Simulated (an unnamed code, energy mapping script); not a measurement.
## EuAl2Ga2: exchange couplings from total energies

Aim: the exchange couplings of EuAl2Ga2 from the energies of a few collinear orders, and the ordering temperature that they give.

Calculated with the unnamed code; PBEsol with U = 7.2 eV on Eu f, ortho-atomic projectors, ortho-atomic projectors, high accuracy preset; plane waves, U on orthogonalised atomic orbitals unless named otherwise, collinear spin, no spin–orbit coupling.

**1. Starting point**

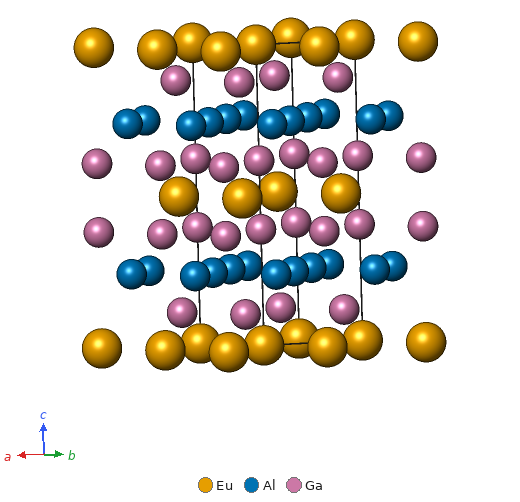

Start, viewed from a free direction; europium orange, aluminium blue, gallium pink. 2×2×1 cells are drawn. This picture shows the conventional cell, with its axes. Some periodic images of atoms are drawn too.

The cell comes from a database of computed structures, and need not be the one that the compound takes in experiment.

The U corrects the self-interaction that lets semilocal functionals spread d and f electrons too far. Its value here is typed, not computed. Settings are also changed on purpose: ortho-atomic projectors, high accuracy preset.

**2. One set of occupation matrices for all orders**

A corrected shell can settle in several orbital fillings. One parallel run, with an occupation width a fifth wider than the orders use, therefore is to supply the occupation matrices. All orders start from them.

input.yaml

```yaml
crystal:
  lattice:
    - [-2.136152074, 2.136152074, 5.480605518]
    - [2.136152074, -2.136152074, 5.480605518]
    - [2.136152074, 2.136152074, -5.480605518]
  atoms:
    - { symbol: Eu, position: [0.0, 0.0, 0.0], spin: 7.0 }
    - { symbol: Al, position: [0.75, 0.25, 0.5] }
    - { symbol: Al, position: [0.25, 0.75, 0.5] }
    - { symbol: Ga, position: [0.61412168, 0.61412168, 0.0] }
    - { symbol: Ga, position: [0.38587832, 0.38587832, 0.0] }
magnetization:
  spin_polarized: true
kpoints:
  mp_grid: { grid: [10, 10, 10] }
hamiltonian:
  xc: pbesol
  hubbard:
    sites: [{ species: Eu, l: f, u_eff: 7.2 }]
    projectors: ortho-atomic
scf:
  occupations: { method: fermi_dirac, width: 0.12 }
output:
  eigenvalues: true
accuracy: high
```

Run with:

```sh
dft run input.yaml --threads 4 --pin off --max-ram 8192MiB --backend cpu --events-out ev --progress --plain --runs-dir out
```

Numbers of over 12 decimals in the logs are rounded to 6 here.

What it wrote:

```text
basis.fft_grid_basis auto: the FFT boxes are laid along the combinations [[1, 0, 1], [0, 1, 1], [0, 0, 1]] of the cell's own vectors, 4.272, 4.272 and 6.258 Å long. The dense box has 36×36×48 points. Along the cell's own vectors, as sized, it would have 48×48×48, 1.78 times as many. Of the 16 symmetry operations that the crystal satisfies within crystal.symmetry.tolerance (time reversal apart; of a slab, those that k [...]
Engine: dft, aarch64-unknown-linux-gnu
Pseudopotentials: kind: paw
Pseudopotential: Eu, paw, valence charge 17, recommended cutoff 420 eV (normal), Eu.paw
Pseudopotential: Al, paw, valence charge 3, recommended cutoff 420 eV (normal), Al.paw
Pseudopotential: Ga, paw, valence charge 13, recommended cutoff 420 eV (normal), Ga.paw
Functional definition: PBEsol
  exchange = pbesol_x
  correlation = pbesol_c
Crystal: 5 atoms, lattice volume = 100.035 Å³
Basis set: ecut = 420 eV, 1971 PW (Γ), FFT grids on a1+a3, a2+a3, a3
Bands: 38, of which v1, the nominal top of the filled ones, is band 25 counted from 1 (24 counted from 0)
Symmetry: 16 space group operations
Space group: I4/mmm (ITA 139), of the structure as read, at distance tolerance 4.6e-5 Å
Magnetic group: BNS 139.531 (UNI 1191), of the structure as read, at distance tolerance 4.6e-5 Å
k-points: 102 of 1000
Non-local potential: Eu, projectors of the file, l = 0: 3, l = 1: 2, l = 2: 2, l = 3: 3
Non-local potential: Al, projectors of the file, l = 0: 2, l = 1: 2, l = 2: 1
Non-local potential: Ga, projectors of the file, l = 0: 2, l = 1: 2, l = 2: 3, l = 3: 1
PAW form: soft (Blöchl's): semilocal exchange-correlation on the pseudo side does not see the compensation charge
PAW frozen core: Eu, regenerated for the run's functional, and the local potential with it (the file was generated under x = pbe(κ = 0.804, μ = 0.219515), c = pbe(β = 0.066725))
PAW frozen core: Al, regenerated for the run's functional, and the local potential with it (the file was generated under x = pbe(κ = 0.804, μ = 0.219515), c = pbe(β = 0.066725))
PAW frozen core: Ga, regenerated for the run's functional, and the local potential with it (the file was generated under x = pbe(κ = 0.804, μ = 0.219515), c = pbe(β = 0.066725))
PAW one-centre angular grid: Eu, 590 points (default); XC on 64 Gauss nodes
PAW one-centre angular grid: Al, 110 points (default); XC on 64 Gauss nodes
PAW one-centre angular grid: Ga, 590 points (default); XC on 64 Gauss nodes
Initial density: superposition of atomic densities (chi_scale 0.1, normalization cell, long waves kept (reshape's long-wave potential 0.00 eV rms))
Initial wavefunctions: pseudopotential atomic-orbital guess
Functional: x = pbesol(κ = 0.804, μ = 0.123457), c = pbesol(β = 0.046)
[...]
SCF iter   2: F=—  HF=-17201.763411 eV  |F-HF|=—  |Δ(HF+E_count)|=   2.73e-5  Δρ=1.87e-4 (↑1.87e-4 ↓5.71e-5)  dr2=1.03e-4  dr2_m=5.18e-6  M=7.092 μB ∫|m|=7.237 μB  β_m=0.30  ethr=9.28e-9  ⟨swp⟩=3.0  Hψ=16344  notcnv=0
SCF iter   3: F=—  HF=-17201.763390 eV  |F-HF|=—  |Δ(HF+E_count)|=   2.12e-5  Δρ=5.39e-5 (↑5.39e-5 ↓4.00e-5)  dr2=3.39e-5  dr2_m=7.35e-8  M=7.092 μB ∫|m|=7.237 μB  β_m=0.35  ethr=9.28e-9  ⟨swp⟩=2.0  Hψ=12847  notcnv=0
SCF iter   4: F=—  HF=-17201.763385 eV  |F-HF|=—  |Δ(HF+E_count)|=   5.23e-6  Δρ=2.67e-5 (↑2.67e-5 ↓2.67e-5)  dr2=1.29e-5  dr2_m=9.38e-8  M=7.092 μB ∫|m|=7.236 μB  β_m=0.66  ethr=9.28e-9  ⟨swp⟩=2.0  Hψ=12331  notcnv=0
SCF iter   5: F=—  HF=-17201.763381 eV  |F-HF|=—  |Δ(HF+E_count)|=   3.67e-6  Δρ=8.44e-6 (↑8.44e-6 ↓6.04e-6)  dr2=2.52e-7  dr2_m=9.34e-9  M=7.091 μB ∫|m|=7.236 μB  β_m=0.83  ethr=9.28e-9  ⟨swp⟩=2.0  Hψ=10908  notcnv=0
SCF iter   6: F=-17201.763381 eV  HF=-17201.763381 eV  |F-HF|=3.01e-8  |Δ(HF+E_count)|=   1.03e-8  Δρ=2.45e-6 (↑2.39e-6 ↓2.45e-6)  dr2=1.41e-8  dr2_m=6.21e-10  M=7.091 μB ∫|m|=7.236 μB  ethr=2.04e-10  ⟨swp⟩=5.9  Hψ=29107  notcnv=0
SCF 1 converged in 6 iterations: F = -17201.763381 eV  dr2 = 1.41e-8
[...]
SCF converged after 14 iterations (8 of them in the search for the orbital order of the open f shells)
Magnetization: 7.0914 μB (28.0457 up, 20.9543 down)
Absolute magnetization: 7.2365 μB (∫|ρ↑−ρ↓|, with the PAW one-centre terms)
Spin contamination: 0.0753 ħ² per cell (⟨S²⟩ above its minimum at these occupations)
Per-site moments (μB) at R_I (Å): [(6.940227, 1.348760), (-0.011499, 1.074199), (-0.011499, 1.074199), (-0.00842501, 1.032002), (-0.00842501, 1.032002)]
Free energy (F): -17201.763381 eV
Harris-Foulkes:  -17201.763381 eV  (|F-HF|=3.01e-8)
Internal energy: -17201.686415 eV  (E = F + TS)
E sigma→0 (E₀):  -17201.724898 eV
Entropy (-TS):   -0.076966 eV (-15.393 meV/atom)
Fermi energy:    10.181995 eV
--- Per-component energies (eV) ---
  E_band       = -63.235586
  E_kinetic    = 630.134708
  E_local      = -6240.836740  (includes V_loc(G=0)·N_el)
  E_nonlocal   = 1349.604592
  E_hartree    = 2824.464411
  E_xc         = -393.421948
  E_vxc        = -379.030971  (∫ρ·V_xc dr)
  E_hubbard    = 0.239416  (on-site DFT+U / exact-exchange correction)
  E_vhub       = -24.537073  (the Hubbard potential's part of the band-sum identity)
  E_paw        = -11093.050399  (= ΣΔE_a)
  E_vpaw       = -1047.490068  (= ΣTr[D̂ρ^β])
  E_aug_tail   = -0.000229  (compensation charges beyond the density's cutoff)
  E_ewald      = -4281.171291
  E_core_change = 2.351065  (= ΣΔE_core)
  E_smearing   = -0.076966  (= −TS)
  E_closure    = -0.000000  (closes the sum)
  Σ components = -17201.763381   (vs F -17201.763381, Δ=0.00e0)
--- Band table (eV; the first three rows and the last of 204) ---
  k-point 0 ↑: bands = [... 21 lower, 7.6902, 7.7253, 7.7335, 7.7746, 7.7746, 9.7351, 9.7737, 10.6887, ... 9 higher]
  k-point 1 ↑: bands = [... 21 lower, 7.6856, 7.6949, 7.7232, 7.7291, 7.8561, 9.1631, 9.6899, 10.6969, ... 9 higher]
  k-point 2 ↑: bands = [... 21 lower, 7.6738, 7.7150, 7.7189, 7.7345, 7.8437, 8.4837, 8.4874, 12.1236, ... 9 higher]
  k-point 101 ↓: bands = [... 21 lower, 11.0754, 11.0754, 11.3395, 13.0084, 13.3307, 14.5066, 14.5066, 14.5468, ... 9 higher]
Occupation matrices written to <dir>
```

Run time: 29 s. Hardware: 4 threads of Arm Neoverse V2, shared host; peak memory 0.92 GiB.

This step gave:

| Item | Value |
| --- | --- |
| final state | ferromagnetic |
| electrons in the corrected shells | 6.949 e |
| largest moment | 6.94 μB |

**3. Parallel start in cell A (10 atoms)**

The parallel order is the zero of energy for this cell and mesh.

input.yaml

```yaml
crystal:
  lattice:
    - [4.272304148, 0.0, 0.0]
    - [-2.136152074, 2.136152074, 5.480605518]
    - [0.0, -8.544608296, 0.0]
  atoms:
    - { symbol: Eu, position: [0.0, 0.0, 0.5], spin: 7.0 }
    - { symbol: Eu, position: [0.0, 0.0, 0.0], spin: 7.0 }
    - { symbol: Al, position: [0.25, 0.5, 0.375] }
    - { symbol: Al, position: [0.25, 0.5, 0.875] }
    - { symbol: Al, position: [0.75, 0.5, 0.625] }
    - { symbol: Al, position: [0.75, 0.5, 0.125] }
    - { symbol: Ga, position: [0.61412168, 0.22824336, 0.80706084] }
    - { symbol: Ga, position: [0.61412168, 0.22824336, 0.30706084] }
    - { symbol: Ga, position: [0.38587832, 0.77175664, 0.69293916] }
    - { symbol: Ga, position: [0.38587832, 0.77175664, 0.19293916] }
magnetization:
  spin_polarized: true
kpoints:
  mp_grid: { grid: [8, 8, 4] }
hamiltonian:
  xc: pbesol
  hubbard:
    sites:
      - { species: Eu, l: f, u_eff: 7.2 }
      - { site: 0, l: f, u_eff: 7.2, starting_ns: [{ spin: up, occupation_matrix: eu1_major }, { spin: down, occupation_matrix: eu1_minor }] }
      - { site: 1, l: f, u_eff: 7.2, starting_ns: [{ spin: up, occupation_matrix: eu1_major }, { spin: down, occupation_matrix: eu1_minor }] }
    projectors: ortho-atomic
    occupation_matrices:
      eu1_major:
        matrix:
          - [0.993, 0.0, 0.0, 0.0, 0.0, 0.0, 0.0]
          - [0.0, 0.992, 0.0, 0.0, 0.0, 0.0, 0.0]
          - [0.0, 0.0, 0.992, 0.0, 0.0, 0.0, 0.0]
          - [0.0, 0.0, 0.0, 0.992, 0.0, 0.0, 0.0]
          - [0.0, 0.0, 0.0, 0.0, 0.988, 0.0, 0.0]
          - [0.0, 0.0, 0.0, 0.0, 0.0, 0.992, 0.0]
          - [0.0, 0.0, 0.0, 0.0, 0.0, 0.0, 0.992]
      eu1_minor:
        matrix:
          - [0.001, 0.0, 0.0, 0.0, 0.0, 0.0, 0.0]
          - [0.0, 0.001, 0.0, 0.0, 0.0, 0.0, 0.0]
          - [0.0, 0.0, 0.001, 0.0, 0.0, 0.0, 0.0]
          - [0.0, 0.0, 0.0, 0.001, 0.0, 0.0, 0.0]
          - [0.0, 0.0, 0.0, 0.0, 0.002, 0.0, 0.0]
          - [0.0, 0.0, 0.0, 0.0, 0.0, 0.001, 0.0]
          - [0.0, 0.0, 0.0, 0.0, 0.0, 0.0, 0.001]
scf:
  occupations: { method: fermi_dirac, width: 0.1 }
output:
  eigenvalues: true
accuracy: high
```

What it wrote:

```text
[...]
Crystal: 10 atoms, lattice volume = 200.070 Å³
Basis set: ecut = 420 eV, 3925 PW (Γ)
Bands: 68, of which v1, the nominal top of the filled ones, is band 49 counted from 1 (48 counted from 0)
Symmetry: 8 space group operations
[...]
k-points: 78 of 256
[...]
Starting moments: Σ|m| = 14 μB on 2 of 10 sites
[...]
SCF iter   1: F=—  HF=-34400.369958 eV  |F-HF|=—  |Δ(HF+E_count)|=         —  Δρ=2.05e-1 (↑2.05e-1 ↓1.56e-1)  dr2=6.38e0  dr2_m=5.91e1  M=14.818 μB ∫|m|=15.163 μB  β_m=1.00  ethr=3.10e-3  ⟨swp⟩=6.8  Hψ=46985  notcnv=0  defer=1
[...]
SCF iter   5: F=—  HF=-34400.886023 eV  |F-HF|=—  |Δ(HF+E_count)|=    3.54e0  Δρ=4.16e-3 (↑2.27e-3 ↓4.16e-3)  dr2=1.14e-2  dr2_m=1.67e-2  M=14.150 μB ∫|m|=14.480 μB  β_m=0.30  ethr=2.37e-5  ⟨swp⟩=2.5  Hψ=22120  notcnv=0  defer=827
[...]
spin-set hold released at iteration 5 (site moments contracting): the magnetisation degrees of freedom join the quasi-Newton model from the next iteration; the mixer history was flushed
SCF iter   6: F=—  HF=-34402.176126 eV  |F-HF|=—  |Δ(HF+E_count)|=    1.29e0  Δρ=4.17e-3 (↑2.84e-3 ↓4.17e-3)  dr2=6.26e-3  dr2_m=2.10e-2  M=14.144 μB ∫|m|=14.466 μB  β_m=0.62  ethr=1.16e-5  ⟨swp⟩=2.1  Hψ=18814  notcnv=0  defer=818
[...]
SCF iter  13: F=-34403.515530 eV  HF=-34403.515530 eV  |F-HF|=1.89e-10  |Δ(HF+E_count)|=   2.84e-8  Δρ=1.61e-6 (↑1.59e-6 ↓1.61e-6)  dr2=2.32e-8  dr2_m=9.13e-10  M=14.145 μB ∫|m|=14.456 μB  ethr=1.02e-10  ⟨swp⟩=16.6  Hψ=51775  notcnv=0
SCF 1 converged in 13 iterations: F = -34403.515530 eV  dr2 = 2.32e-8
[...]
SCF converged after 13 iterations
Magnetization: 14.1449 μB (56.0724 up, 41.9276 down)
Absolute magnetization: 14.4562 μB (∫|ρ↑−ρ↓|, with the PAW one-centre terms)
[...]
Per-site moments (μB) at R_I (Å): [(6.937378, 1.348760), (6.937378, 1.348760), (-0.012614, 1.074199), (-0.012614, 1.074199), (-0.012614, 1.074199), (-0.012614, 1.074199), (-0.00936529, 1.032002), (-0.00936529, 1.032002), (-0.00936529, 1.032002), (-0.00936529, 1.032002)]
Free energy (F): -34403.515530 eV
[...]
Internal energy: -34403.413233 eV  (E = F + TS)
E sigma→0 (E₀):  -34403.464381 eV
Entropy (-TS):   -0.102297 eV (-10.230 meV/atom)
Fermi energy:    10.183737 eV
[...]
--- Specified on-site occupations, and those of the state reported ---
  electrons in the specified blocks: 13.8980 specified, 13.8982 found
  site 0 (l=f) ↑: largest change of an orbital's occupation 0.0006; electrons 6.9410 specified, 6.9411 found; spectral distance 0.0010
[...]
site 1 (l=f) ↓: largest change of an orbital's occupation 0.0003; electrons 0.0080 specified, 0.0080 found; spectral distance 0.0007
[...]
--- Band table (eV; the first three rows and the last of 156) ---
  k-point 0 ↑: bands = [... 45 lower, 7.7230, 7.7299, 7.7437, 7.7529, 7.7784, 7.7784, 8.5866, 9.5601, ... 15 higher]
  k-point 1 ↑: bands = [... 45 lower, 7.6977, 7.7085, 7.7181, 7.7419, 7.7474, 7.9946, 8.5947, 8.6684, ... 15 higher]
  k-point 2 ↑: bands = [... 45 lower, 7.6935, 7.7085, 7.7085, 7.7559, 7.7559, 8.3287, 8.3287, 8.3550, ... 15 higher]
  k-point 77 ↓: bands = [... 45 lower, 11.9125, 12.7855, 12.7855, 13.7443, 13.7443, 14.3630, 14.3630, 14.9868, ... 15 higher]
Occupation matrices written to <dir>
```

Elapsed: 58 s, on 4 threads; peak memory 2 GiB; 3.4 min of CPU time.

Spin moment in the sphere by atom:

```
atom  spin moment in the sphere (μB)
 Eu1                            6.94
 Eu2                            6.94
 Al3                           -0.01
 Al4                           -0.01
 Al5                           -0.01
 Al6                           -0.01
 Ga7                           -0.01
 Ga8                           -0.01
 Ga9                           -0.01
Ga10                           -0.01
```

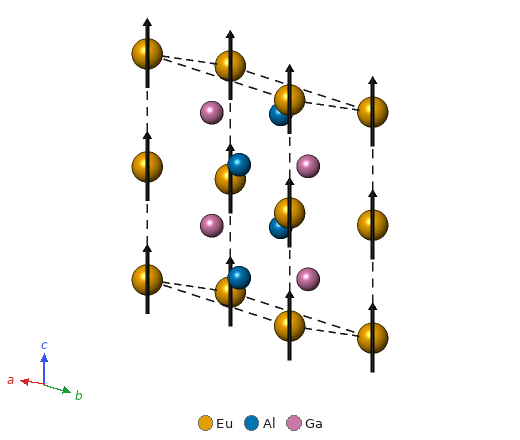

Spin moment in the sphere as arrows, the longest 6.94 μB. Up and down stand for the sign. Arrows give size and sign along the axis of quantisation, drawn up and down the page. Some periodic images of atoms are drawn too.

The run ends ferromagnetic.

**4. Compensated +− start in cell A (10 atoms)**

This order reverses 2 of the 4 neighbours at 4.27 Å, 4 of the 4 neighbours at 6.04 Å and 4 of the 8 neighbours at 6.26 Å, counted for an average magnetic atom.

Changes to input.yaml since step 3:

```diff
@@ -7,3 +7,3 @@
     - { symbol: Eu, position: [0.0, 0.0, 0.5], spin: 7.0 }
-    - { symbol: Eu, position: [0.0, 0.0, 0.0], spin: 7.0 }
+    - { symbol: Eu, position: [0.0, 0.0, 0.0], spin: -7.0 }
     - { symbol: Al, position: [0.25, 0.5, 0.375] }
@@ -26,3 +26,3 @@
       - { site: 0, l: f, u_eff: 7.2, starting_ns: [{ spin: up, occupation_matrix: eu1_major }, { spin: down, occupation_matrix: eu1_minor }] }
-      - { site: 1, l: f, u_eff: 7.2, starting_ns: [{ spin: up, occupation_matrix: eu1_major }, { spin: down, occupation_matrix: eu1_minor }] }
+      - { site: 1, l: f, u_eff: 7.2, starting_ns: [{ spin: up, occupation_matrix: eu1_minor }, { spin: down, occupation_matrix: eu1_major }] }
     projectors: ortho-atomic
```

What it wrote:

```text
[...]
Crystal: 10 atoms, lattice volume = 200.070 Å³
Basis set: ecut = 420 eV, 3925 PW (Γ)
Bands: 68, of which v1, the nominal top of the filled ones, is band 49 counted from 1 (48 counted from 0)
Symmetry: 4 space group operations
[...]
k-points: 78 of 256
[...]
Starting moments: Σ|m| = 14 μB on 2 of 10 sites
Starting magnetic order: antiferromagnet; a translation exchanges its spin sublattices: spin-degenerate at every k-point
[...]
SCF iter   1: F=—  HF=-34400.417837 eV  |F-HF|=—  |Δ(HF+E_count)|=         —  Δρ=1.82e-1 (↑1.82e-1 ↓1.82e-1)  dr2=6.38e0  dr2_m=5.91e1  M=0.000 μB ∫|m|=15.093 μB  β_m=1.00  ethr=3.10e-3  ⟨swp⟩=6.4  Hψ=24723  notcnv=0  defer=77
[...]
SCF iter  15: F=-34403.512806 eV  HF=-34403.512806 eV  |F-HF|=5.40e-9  |Δ(HF+E_count)|=   2.89e-8  Δρ=1.19e-6 (↑1.19e-6 ↓1.19e-6)  dr2=1.25e-8  dr2_m=7.42e-10  M=0.000 μB ∫|m|=14.383 μB  ethr=8.14e-11  ⟨swp⟩=1.5  Hψ=14327  notcnv=0
SCF 1 converged in 15 iterations: F = -34403.512806 eV  dr2 = 1.25e-8
[...]
SCF converged after 15 iterations
an eigenvalue changed by more than its tolerance at an iteration that met the thresholds in force, so the SCF went on 1 time: the last check found none over its tolerance
Magnetization: 0.0000 μB (49.0000 up, 49.0000 down)
Absolute magnetization: 14.3853 μB (∫|ρ↑−ρ↓|, with the PAW one-centre terms)
[...]
Per-site moments (μB) at R_I (Å): [(6.936904, 1.348760), (-6.936904, 1.348760), (-0.000860243, 1.074199), (0.000860243, 1.074199), (-0.000860243, 1.074199), (0.000860243, 1.074199), (-8.456935270557362e-5, 1.032002), (8.456935270538462e-5, 1.032002), (8.456935270552723e-5, 1.032002), (-8.456935270518339e-5, 1.032002)]
Free energy (F): -34403.512806 eV
[...]
Internal energy: -34403.413623 eV  (E = F + TS)
E sigma→0 (E₀):  -34403.463215 eV
Entropy (-TS):   -0.099182 eV (-9.918 meV/atom)
Fermi energy:    10.183733 eV
[...]
--- Specified on-site occupations, and those of the state reported ---
  electrons in the specified blocks: 13.8980 specified, 13.8995 found
[...]
--- Band table (eV; the first three rows and the last of 156) ---
  k-point 0 ↑: bands = [... 45 lower, 9.4429, 9.6351, 9.8902, 9.9749, 10.0611, 10.6428, 10.6558, 10.8067, ... 15 higher]
  k-point 1 ↑: bands = [... 45 lower, 8.6463, 9.1928, 9.7853, 10.1028, 10.3548, 10.3866, 11.1058, 11.2658, ... 15 higher]
  k-point 2 ↑: bands = [... 45 lower, 8.4103, 8.4662, 9.8156, 10.0267, 10.1957, 10.3000, 11.6458, 12.0007, ... 15 higher]
  k-point 77 ↓: bands = [... 45 lower, 7.8022, 7.9593, 8.3356, 8.3817, 10.7592, 10.8767, 11.7473, 11.8324, ... 15 higher]
Occupation matrices written to <dir>
```

Elapsed: 36 s, on 4 threads; peak memory 2 GiB.

Spin moment in the sphere by atom:

```
atom  spin moment in the sphere (μB)
 Eu1                            6.94
 Eu2                           -6.94
 Al3                            0.00
 Al4                            0.00
 Al5                            0.00
 Al6                            0.00
 Ga7                            0.00
 Ga8                            0.00
 Ga9                            0.00
Ga10                            0.00
```

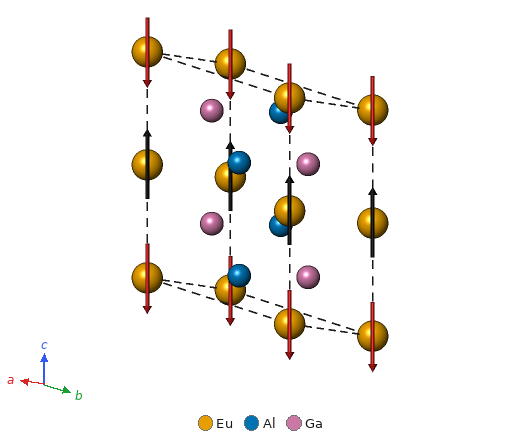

Spin moment in the sphere as arrows, the longest 6.94 μB. Up and down stand for the sign. Arrows give size and sign along the axis of quantisation, drawn up and down the page. The two directions have two colours. Some periodic images of atoms are drawn too.

The run ends antiferromagnetic, 0.58 meV a magnetic atom above the parallel order of its cell (energies taken at zero occupation width, not the printed F).

(Continued in part 2 of 3.)

[Logs and program files are shortened in this print: banners, set-up blocks, solver, clock and traceback lines can be left out without a mark of their own.]

[Logs are printed without paths, hosts, clocks, repeated set-up lines and the standing remarks that a program may print on its own settings, such as how far it seeks lower states.]

[Hosts, paths, dates, database ids (printed as entryN), source tags and the programs' standing remarks are cut or masked in the printed files.]

[Where a cell is said to come from a database of computed structures, the database is the Materials Project.]
